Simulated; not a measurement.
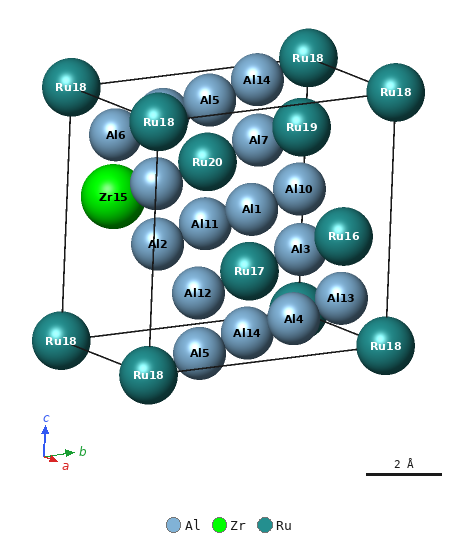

The starting structure (spheres-only view of the cell of the calculation, seen slightly off an axis; atoms are numbered from 1 in the order of the input). An atom can appear more than once, as a periodic image.

**Run report: ZrAl14Ru5, geometry relaxation (part 1 of 3)**

ZrAl14Ru5 (defect cell, 20 atoms in the cell), computed with DFT PBE, scalar-relativistic, plane waves, PAW, no spin polarisation.

The structure derives from a Materials Project entry. It belongs to a series of runs on one base structure; here: Zr on a Ru site beside a Ru vacancy, charge +0, atoms relaxed. Figures and captions count atoms from 1; the log counts them from 0 in places.

What the program printed
```
Engine: dft, x86_64-unknown-linux-gnu
Pseudopotentials: kind: paw
Pseudopotential: Al, paw, valence charge 3, recommended cutoff 420 eV (normal), Al.paw
Pseudopotential: Zr, paw, valence charge 12, recommended cutoff 420 eV (normal), Zr.paw
Pseudopotential: Ru, paw, valence charge 16, recommended cutoff 420 eV (normal), Ru.paw
Functional definition: PBE
  parameter kappa = 0.804
  parameter beta = 0.06672455060314922
  exchange = pbe_x(kappa = kappa, mu = beta*pi^2/3)
  correlation = pbe_c(beta = beta)
Crystal: 20 atoms, lattice volume = 294.254 Å³
Basis set: ecut = 420 eV, 5715 PW (Γ), exchange–correlation on 90×90×96 points (8 copies of the dense FFT grid, shifted against one another)
Bands: 87, of which v1, the nominal top of the filled ones, is band 67 counted from 1 (66 counted from 0)
Symmetry: 2 space group operations
Space group: Cm (ITA 8), of the structure as read, at distance tolerance 6.7e-5 Å
k-points: 16 of 48 (time reversal used)
Non-local potential: Al, projectors of the file, l = 0: 2, l = 1: 2, l = 2: 1
Non-local potential: Zr, projectors of the file, l = 0: 3, l = 1: 2, l = 2: 2, l = 3: 2
Non-local potential: Ru, projectors of the file, l = 0: 3, l = 1: 2, l = 2: 2, l = 3: 1
PAW form: soft (Blöchl's): semilocal exchange-correlation on the pseudo side does not see the compensation charge
PAW one-centre angular grid: Al, 110 points (default); XC on 64 Gauss nodes
PAW one-centre angular grid: Zr, 590 points (default); XC on 64 Gauss nodes
PAW one-centre angular grid: Ru, 590 points (default); XC on 64 Gauss nodes
Initial density: superposition of atomic densities (neutral atoms: chi_scale 0, normalization atom), corrected by the library's trained network
Initial wavefunctions: pseudopotential atomic-orbital guess
Functional: x = pbe(κ = 0.804, μ = 0.2195149727645171), c = pbe(β = 0.06672455060314922)
SCF iter   1: F=—  HF=-41109.258498 eV  |F-HF|=—  |Δ(HF+E_count)|=         —  Δρ=6.48e-3  dr2=1.92e-1  ethr=1.77e-3  ⟨swp⟩=6.4  Hψ=5740  notcnv=0  defer=29
preconditioner: auto → Kerker (q_TF=auto, 2.393 Å⁻¹)  [metal: Δε(μ)=0.014 eV  Ē_g=6.164 eV  σ=0.100 eV  W_gap=0.08  n_scr=72 (ndim 8)  ℏωp=20.1 eV  f_vac=0.000  D(μ)=13.41/eV (n_scr^D=106)]
SCF iter   2: F=—  HF=-41109.244449 eV  |F-HF|=—  |Δ(HF+E_count)|=   1.40e-2  Δρ=2.98e-3  dr2=4.14e-2  ethr=1.43e-4  ⟨swp⟩=1.0  Hψ=1616  notcnv=0  defer=39
SCF iter   3: F=—  HF=-41109.240169 eV  |F-HF|=—  |Δ(HF+E_count)|=   4.28e-3  Δρ=5.96e-4  dr2=1.65e-3  ethr=3.09e-5  ⟨swp⟩=2.5  Hψ=1814  notcnv=0  defer=39
SCF iter   4: F=—  HF=-41109.239964 eV  |F-HF|=—  |Δ(HF+E_count)|=   2.05e-4  Δρ=1.31e-4  dr2=1.00e-4  ethr=1.23e-6  ⟨swp⟩=2.3  Hψ=1883  notcnv=0  defer=39
SCF iter   5: F=—  HF=-41109.239965 eV  |F-HF|=—  |Δ(HF+E_count)|=   3.58e-7  Δρ=4.64e-5  dr2=1.69e-5  ethr=7.46e-8  ⟨swp⟩=2.3  Hψ=2054  notcnv=0  defer=39
SCF iter   6: F=-41109.239965 eV  HF=-41109.239966 eV  |F-HF|=7.35e-7  |Δ(HF+E_count)|=   1.43e-6  Δρ=1.70e-5  dr2=2.22e-6  ethr=7.46e-9  ⟨swp⟩=18.6  Hψ=11913  notcnv=0
SCF 1 converged in 6 iterations: F = -41109.239965 eV  dr2 = 2.22e-6
  greatest PAW one-centre occupation: 0.998 electrons in one spin orbital (limit 2), on the Ru atom at site 16 (counted from 0), in its partial waves of l = 0
relax step   1: F+E_penalty+E_count = -41109.23996539 eV  Δ(F+E_penalty+E_count) = +0.000e0 eV  max|allowed force component| = 1.028e0 eV/Å  Δτ_max = 0.0000 Å  (6 SCF iters, dr2 threshold 1.00e-5 eV, accepted)
Initial density: handed on by an earlier stage of this run
Initial wavefunctions: those handed on with the density
SCF iter   1: F=—  HF=-41111.240182 eV  |F-HF|=—  |Δ(HF+E_count)|=         —  Δρ=2.19e-2  dr2=7.03e0  ethr=3.10e-3  ⟨swp⟩=4.0  Hψ=3816  notcnv=0  defer=79
preconditioner: auto → Kerker (q_TF=auto, 2.393 Å⁻¹)  [metal: Δε(μ)=0.005 eV  Ē_g=6.237 eV  σ=0.100 eV  W_gap=0.03  n_scr=72 (ndim 8)  ℏωp=20.1 eV  f_vac=0.000  D(μ)=9.47/eV (n_scr^D=72)]
SCF iter   2: F=—  HF=-41110.624022 eV  |F-HF|=—  |Δ(HF+E_count)|=   6.16e-1  Δρ=1.18e-2  dr2=2.20e0  ethr=3.10e-3  ⟨swp⟩=1.4  Hψ=1626  notcnv=0  defer=130
SCF iter   3: F=—  HF=-41110.378759 eV  |F-HF|=—  |Δ(HF+E_count)|=   2.45e-1  Δρ=2.66e-3  dr2=4.34e-2  ethr=1.64e-3  ⟨swp⟩=2.0  Hψ=1525  notcnv=0  defer=186
SCF iter   4: F=—  HF=-41110.373053 eV  |F-HF|=—  |Δ(HF+E_count)|=   5.71e-3  Δρ=8.80e-4  dr2=8.99e-3  ethr=3.24e-5  ⟨swp⟩=2.0  Hψ=2175  notcnv=0  defer=193
SCF iter   5: F=—  HF=-41110.372024 eV  |F-HF|=—  |Δ(HF+E_count)|=   1.03e-3  Δρ=2.63e-4  dr2=1.06e-3  ethr=6.71e-6  ⟨swp⟩=1.4  Hψ=1244  notcnv=0  defer=193
SCF iter   6: F=—  HF=-41110.371910 eV  |F-HF|=—  |Δ(HF+E_count)|=   1.14e-4  Δρ=5.13e-5  dr2=1.86e-5  ethr=7.89e-7  ⟨swp⟩=2.4  Hψ=1574  notcnv=0  defer=193
SCF iter   7: F=-41110.371908 eV  HF=-41110.371909 eV  |F-HF|=5.85e-7  |Δ(HF+E_count)|=   1.18e-6  Δρ=1.56e-5  dr2=1.62e-6  ethr=1.39e-8  ⟨swp⟩=17.7  Hψ=12569  notcnv=0
SCF 2 converged in 7 iterations: F = -41110.371908 eV  dr2 = 1.62e-6
  Residual-converged pass: ⟨swp⟩=1.0  Hψ=1456  notcnv=0  max |occ|·‖R‖ = 7.0e-9 eV (tolerance 1.0e-8 eV)  dr2=1.62e-6  dr2_onsite=2.64e-8  max |Δocc| = 6.9e-11
relax step   2: F+E_penalty+E_count = -41110.37190841 eV  Δ(F+E_penalty+E_count) = -1.132e0 eV  max|allowed force component| = 7.192e-1 eV/Å  Δτ_max = 0.1992 Å  (7 SCF iters, dr2 threshold 6.61e-5 eV, accepted)
iter 1 solved again at ethr=6.38e-4 eV; its pass at ethr=3.10e-3 eV (dr2=8.54e-1 eV) is discarded
SCF iter   1: F=—  HF=-41110.806278 eV  |F-HF|=—  |Δ(HF+E_count)|=         —  Δρ=1.03e-2  dr2=8.61e-1  ethr=6.38e-4  ⟨swp⟩=1.1  Hψ=4838  notcnv=0  defer=167
preconditioner: auto → Kerker (q_TF=auto, 2.393 Å⁻¹)  [metal: Δε(μ)=0.079 eV  Ē_g=6.180 eV  σ=0.100 eV  W_gap=0.41  n_scr=72 (ndim 8)  ℏωp=20.1 eV  f_vac=0.000  D(μ)=6.45/eV (n_scr^D=36)]
SCF iter   2: F=—  HF=-41110.711324 eV  |F-HF|=—  |Δ(HF+E_count)|=   9.50e-2  Δρ=5.85e-3  dr2=3.08e-1  ethr=6.38e-4  ⟨swp⟩=1.0  Hψ=1195  notcnv=0  defer=167
SCF iter   3: F=—  HF=-41110.660901 eV  |F-HF|=—  |Δ(HF+E_count)|=   5.04e-2  Δρ=8.81e-4  dr2=6.42e-3  ethr=2.30e-4  ⟨swp⟩=2.2  Hψ=1774  notcnv=0  defer=167
SCF iter   4: F=—  HF=-41110.659906 eV  |F-HF|=—  |Δ(HF+E_count)|=   9.95e-4  Δρ=2.30e-4  dr2=4.32e-4  ethr=4.79e-6  ⟨swp⟩=2.4  Hψ=2069  notcnv=0  defer=197
iter 5 did not close the SCF: its close was put off for the readings that it lacked (scf_convergence_deferred on its scf_iter line)
SCF iter   5: F=-41110.659817 eV  HF=-41110.659835 eV  |F-HF|=1.87e-5  |Δ(HF+E_count)|=   7.07e-5  Δρ=6.56e-5  dr2=2.59e-5  ethr=3.23e-7  ⟨swp⟩=2.1  Hψ=1749  notcnv=0  defer=197
SCF iter   6: F=-41110.659830 eV  HF=-41110.659832 eV  |F-HF|=1.45e-6  |Δ(HF+E_count)|=   3.79e-6  Δρ=2.01e-5  dr2=2.29e-6  ethr=1.93e-8  ⟨swp⟩=15.2  Hψ=12312  notcnv=0
SCF 3 converged in 6 iterations: F = -41110.659830 eV  dr2 = 2.29e-6
relax step   3: F+E_penalty+E_count = -41110.65983017 eV  Δ(F+E_penalty+E_count) = -2.879e-1 eV  max|allowed force component| = 6.935e-1 eV/Å  Δτ_max = 0.1719 Å  (6 SCF iters, dr2 threshold 3.23e-5 eV, accepted)
iter 1 solved again at ethr=1.68e-4 eV; its pass at ethr=3.10e-3 eV (dr2=2.25e-1 eV) is discarded
SCF iter   1: F=—  HF=-41110.919695 eV  |F-HF|=—  |Δ(HF+E_count)|=         —  Δρ=8.53e-3  dr2=2.38e-1  ethr=1.68e-4  ⟨swp⟩=1.0  Hψ=4824  notcnv=0  defer=176
preconditioner: auto → Kerker (q_TF=auto, 2.393 Å⁻¹)  [metal: Δε(μ)=0.081 eV  Ē_g=6.155 eV  σ=0.100 eV  W_gap=0.39  n_scr=72 (ndim 8)  ℏωp=20.1 eV  f_vac=0.000  D(μ)=3.10/eV (n_scr^D=12)]
SCF iter   2: F=—  HF=-41110.888406 eV  |F-HF|=—  |Δ(HF+E_count)|=   3.13e-2  Δρ=4.77e-3  dr2=8.29e-2  ethr=1.68e-4  ⟨swp⟩=1.0  Hψ=1182  notcnv=0  defer=176
SCF iter   3: F=—  HF=-41110.872593 eV  |F-HF|=—  |Δ(HF+E_count)|=   1.58e-2  Δρ=6.60e-4  dr2=2.43e-3  ethr=6.19e-5  ⟨swp⟩=2.2  Hψ=1770  notcnv=0  defer=176
SCF iter   4: F=—  HF=-41110.872024 eV  |F-HF|=—  |Δ(HF+E_count)|=   5.69e-4  Δρ=1.66e-4  dr2=1.02e-4  ethr=1.81e-6  ⟨swp⟩=2.0  Hψ=1870  notcnv=0  defer=178
iter 5 did not close the SCF: its close was put off for the readings that it lacked (scf_convergence_deferred on its scf_iter line)
SCF iter   5: F=-41110.871998 eV  HF=-41110.872006 eV  |F-HF|=8.46e-6  |Δ(HF+E_count)|=   1.71e-5  Δρ=3.90e-5  dr2=1.19e-5  ethr=7.65e-8  ⟨swp⟩=2.1  Hψ=1994  notcnv=0  defer=183
SCF iter   6: F=-41110.872004 eV  HF=-41110.872004 eV  |F-HF|=5.58e-7  |Δ(HF+E_count)|=   2.03e-6  Δρ=1.46e-5  dr2=1.05e-6  ethr=8.89e-9  ⟨swp⟩=14.6  Hψ=12014  notcnv=0
SCF 4 converged in 6 iterations: F = -41110.872004 eV  dr2 = 1.05e-6
  greatest PAW one-centre occupation: 0.998 electrons in one spin orbital (limit 2), on the Ru atom at site 18 (counted from 0), in its partial waves of l = 0
relax step   4: F+E_penalty+E_count = -41110.87200379 eV  Δ(F+E_penalty+E_count) = -2.122e-1 eV  max|allowed force component| = 7.468e-1 eV/Å  Δτ_max = 0.1407 Å  (6 SCF iters, dr2 threshold 1.00e-4 eV, accepted)
SCF iter   1: F=—  HF=-41111.042083 eV  |F-HF|=—  |Δ(HF+E_count)|=         —  Δρ=5.38e-3  dr2=1.90e-1  ethr=5.54e-4  ⟨swp⟩=4.0  Hψ=2918  notcnv=0  defer=210
preconditioner: auto → Kerker (q_TF=auto, 2.393 Å⁻¹)  [metal: Δε(μ)=0.074 eV  Ē_g=6.158 eV  σ=0.100 eV  W_gap=0.38  n_scr=72 (ndim 8)  ℏωp=20.1 eV  f_vac=0.000  D(μ)=4.03/eV (n_scr^D=20)]
SCF iter   2: F=—  HF=-41111.022478 eV  |F-HF|=—  |Δ(HF+E_count)|=   1.96e-2  Δρ=3.05e-3  dr2=7.12e-2  ethr=1.42e-4  ⟨swp⟩=1.0  Hψ=1616  notcnv=0  defer=210
SCF iter   3: F=—  HF=-41111.011972 eV  |F-HF|=—  |Δ(HF+E_count)|=   1.05e-2  Δρ=5.11e-4  dr2=2.00e-3  ethr=5.31e-5  ⟨swp⟩=2.3  Hψ=1727  notcnv=0  defer=210
SCF iter   4: F=—  HF=-41111.011633 eV  |F-HF|=—  |Δ(HF+E_count)|=   3.39e-4  Δρ=1.84e-4  dr2=2.07e-4  ethr=1.50e-6  ⟨swp⟩=2.0  Hψ=1747  notcnv=0  defer=210
iter 5 did not close the SCF: its close was put off for the readings that it lacked (scf_convergence_deferred on its scf_iter line)
SCF iter   5: F=-41111.011585 eV  HF=-41111.011603 eV  |F-HF|=1.77e-5  |Δ(HF+E_count)|=   2.97e-5  Δρ=5.06e-5  dr2=2.12e-5  ethr=1.54e-7  ⟨swp⟩=2.2  Hψ=1780  notcnv=0  defer=210
SCF iter   6: F=-41111.011599 eV  HF=-41111.011600 eV  |F-HF|=4.64e-7  |Δ(HF+E_count)|=   3.65e-6  Δρ=1.41e-5  dr2=7.51e-7  ethr=1.58e-8  ⟨swp⟩=14.8  Hψ=11824  notcnv=0
SCF 5 converged in 6 iterations: F = -41111.011599 eV  dr2 = 7.51e-7
relax step   5: F+E_penalty+E_count = -41111.01159905 eV  Δ(F+E_penalty+E_count) = -1.396e-1 eV  max|allowed force component| = 3.613e-1 eV/Å  Δτ_max = 0.0779 Å  (6 SCF iters, dr2 threshold 1.00e-4 eV, accepted)
SCF iter   1: F=—  HF=-41111.052710 eV  |F-HF|=—  |Δ(HF+E_count)|=         —  Δρ=4.23e-3  dr2=6.48e-2  ethr=1.57e-3  ⟨swp⟩=3.9  Hψ=2929  notcnv=0  defer=211
preconditioner: auto → Resta (q_TF=auto, 2.393 Å⁻¹)  ε∞=11.6  [insulator: Δε(μ)=0.109 eV  Ē_g=6.169 eV  σ=0.100 eV  W_gap=0.52  n_scr=72 (ndim 8)  ℏωp=20.1 eV  f_vac=0.000  D(μ)=3.56/eV (n_scr^D=18)  ε∞_Penn≈11.6]
SCF iter   2: F=—  HF=-41111.042714 eV  |F-HF|=—  |Δ(HF+E_count)|=   1.00e-2  Δρ=2.30e-3  dr2=1.78e-2  ethr=4.84e-5  ⟨swp⟩=1.0  Hψ=1616  notcnv=0  defer=211
SCF iter   3: F=—  HF=-41111.039254 eV  |F-HF|=—  |Δ(HF+E_count)|=   3.46e-3  Δρ=3.85e-4  dr2=5.37e-4  ethr=1.33e-5  ⟨swp⟩=2.2  Hψ=1770  notcnv=0  defer=211
iter 4 did not close the SCF: its close was put off for the readings that it lacked (scf_convergence_deferred on its scf_iter line)
SCF iter   4: F=-41111.039159 eV  HF=-41111.039168 eV  |F-HF|=8.70e-6  |Δ(HF+E_count)|=   8.61e-5  Δρ=9.01e-5  dr2=2.11e-5  ethr=4.01e-7  ⟨swp⟩=2.0  Hψ=1856  notcnv=0  defer=211
iter 5 did not close the SCF: its close was put off for the readings that it lacked (scf_convergence_deferred on its scf_iter line)
SCF iter   5: F=-41111.039165 eV  HF=-41111.039165 eV  |F-HF|=3.71e-7  |Δ(HF+E_count)|=   2.58e-6  Δρ=2.27e-5  dr2=1.19e-6  ethr=1.58e-8  ⟨swp⟩=2.4  Hψ=2231  notcnv=0  defer=211
SCF iter   6: F=-41111.039165 eV  HF=-41111.039165 eV  |F-HF|=2.09e-8  |Δ(HF+E_count)|=   1.40e-7  Δρ=4.45e-6  dr2=5.15e-8  ethr=8.91e-10  ⟨swp⟩=13.1  Hψ=10867  notcnv=0
SCF 6 converged in 6 iterations: F = -41111.039165 eV  dr2 = 5.15e-8
relax step   6: F+E_penalty+E_count = -41111.03916531 eV  Δ(F+E_penalty+E_count) = -2.757e-2 eV  max|allowed force component| = 3.025e-1 eV/Å  Δτ_max = 0.0752 Å  (6 SCF iters, dr2 threshold 3.05e-5 eV, accepted)
SCF iter   1: F=—  HF=-41111.054875 eV  |F-HF|=—  |Δ(HF+E_count)|=         —  Δρ=2.29e-3  dr2=1.24e-2  ethr=8.53e-5  ⟨swp⟩=2.0  Hψ=2538  notcnv=0  defer=214
preconditioner: auto → Resta (q_TF=auto, 2.393 Å⁻¹)  ε∞=11.6  [insulator: Δε(μ)=0.107 eV  Ē_g=6.163 eV  σ=0.100 eV  W_gap=0.53  n_scr=72 (ndim 8)  ℏωp=20.1 eV  f_vac=0.000  D(μ)=3.69/eV (n_scr^D=20)  ε∞_Penn≈11.6]
SCF iter   2: F=—  HF=-41111.052612 eV  |F-HF|=—  |Δ(HF+E_count)|=   2.26e-3  Δρ=1.25e-3  dr2=3.63e-3  ethr=9.23e-6  ⟨swp⟩=1.0  Hψ=1616  notcnv=0  defer=214
SCF iter   3: F=—  HF=-41111.051857 eV  |F-HF|=—  |Δ(HF+E_count)|=   7.55e-4  Δρ=1.89e-4  dr2=9.59e-5  ethr=2.71e-6  ⟨swp⟩=2.1  Hψ=2108  notcnv=0  defer=214
iter 4 did not close the SCF: its close was put off for the readings that it lacked (scf_convergence_deferred on its scf_iter line)
SCF iter   4: F=-41111.051838 eV  HF=-41111.051841 eV  |F-HF|=3.29e-6  |Δ(HF+E_count)|=   1.62e-5  Δρ=4.73e-5  dr2=5.45e-6  ethr=7.16e-8  ⟨swp⟩=2.0  Hψ=2098  notcnv=0  defer=214
iter 5 did not close the SCF: its close was put off for the readings that it lacked (scf_convergence_deferred on its scf_iter line)
SCF iter   5: F=-41111.051840 eV  HF=-41111.051840 eV  |F-HF|=1.10e-7  |Δ(HF+E_count)|=   1.05e-6  Δρ=9.20e-6  dr2=2.23e-7  ethr=4.07e-9  ⟨swp⟩=2.0  Hψ=2193  notcnv=0  defer=214
SCF iter   6: F=-41111.051840 eV  HF=-41111.051840 eV  |F-HF|=9.77e-9  |Δ(HF+E_count)|=   2.14e-8  Δρ=2.71e-6  dr2=1.75e-8  ethr=1.67e-10  ⟨swp⟩=13.1  Hψ=10601  notcnv=0
SCF 7 converged in 6 iterations: F = -41111.051840 eV  dr2 = 1.75e-8
relax step   7: F+E_penalty+E_count = -41111.05183999 eV  Δ(F+E_penalty+E_count) = -1.267e-2 eV  max|allowed force component| = 5.314e-2 eV/Å  Δτ_max = 0.0317 Å  (6 SCF iters, dr2 threshold 2.14e-5 eV, accepted)
SCF iter   1: F=—  HF=-41111.052853 eV  |F-HF|=—  |Δ(HF+E_count)|=         —  Δρ=5.69e-4  dr2=9.43e-4  ethr=4.81e-6  ⟨swp⟩=2.0  Hψ=2538  notcnv=0  defer=211
preconditioner: auto → Resta (q_TF=auto, 2.393 Å⁻¹)  ε∞=11.6  [insulator: Δε(μ)=0.112 eV  Ē_g=6.162 eV  σ=0.100 eV  W_gap=0.54  n_scr=72 (ndim 8)  ℏωp=20.1 eV  f_vac=0.000  D(μ)=3.55/eV (n_scr^D=18)  ε∞_Penn≈11.6]
SCF iter   2: F=—  HF=-41111.052682 eV  |F-HF|=—  |Δ(HF+E_count)|=   1.71e-4  Δρ=3.07e-4  dr2=2.66e-4  ethr=7.04e-7  ⟨swp⟩=1.0  Hψ=1616  notcnv=0  defer=211
SCF iter   3: F=—  HF=-41111.052624 eV  |F-HF|=—  |Δ(HF+E_count)|=   5.72e-5  Δρ=4.29e-5  dr2=4.89e-6  ethr=1.98e-7  ⟨swp⟩=2.0  Hψ=1948  notcnv=0  defer=211
SCF iter   4: F=—  HF=-41111.052745 eV  |F-HF|=—  |Δ(HF+E_count)|=   1.21e-4  Δρ=1.13e-5  dr2=2.77e-7  ethr=3.65e-9  ⟨swp⟩=2.0  Hψ=2107  notcnv=0  defer=211
iter 5 did not close the SCF: its close was put off for the readings that it lacked (scf_convergence_deferred on its scf_iter line)
SCF iter   5: F=-41111.052745 eV  HF=-41111.052745 eV  |F-HF|=4.95e-9  |Δ(HF+E_count)|=   4.58e-8  Δρ=2.19e-6  dr2=1.47e-8  ethr=2.07e-10  ⟨swp⟩=2.0  Hψ=2141  notcnv=0  defer=211
SCF iter   6: F=-41111.052745 eV  HF=-41111.052745 eV  |F-HF|=6.11e-10  |Δ(HF+E_count)|=  9.75e-10  Δρ=6.92e-7  dr2=1.15e-9  ethr=1.10e-11  ⟨swp⟩=10.6  Hψ=9163  notcnv=0
SCF 8 converged in 6 iterations: F = -41111.052745 eV  dr2 = 1.15e-9
relax step   8: F+E_penalty+E_count = -41111.05274496 eV  Δ(F+E_penalty+E_count) = -9.050e-4 eV  max|allowed force component| = 1.174e-2 eV/Å  Δτ_max = 0.0086 Å  (6 SCF iters, accepted)
```

Time and hardware: the PBE relaxation behind this (20 atoms in its input) needed 61 s (wall time) on 4 threads of Intel Xeon 6975P-C (Granite Rapids), with a peak memory of 1.1 GiB. The command was `dft run input.yaml --threads 4 --pin off --max-ram 10240MiB --backend cpu --events-out ev --progress --plain --runs-dir out`. The host was shared with other jobs. The program was a development build.
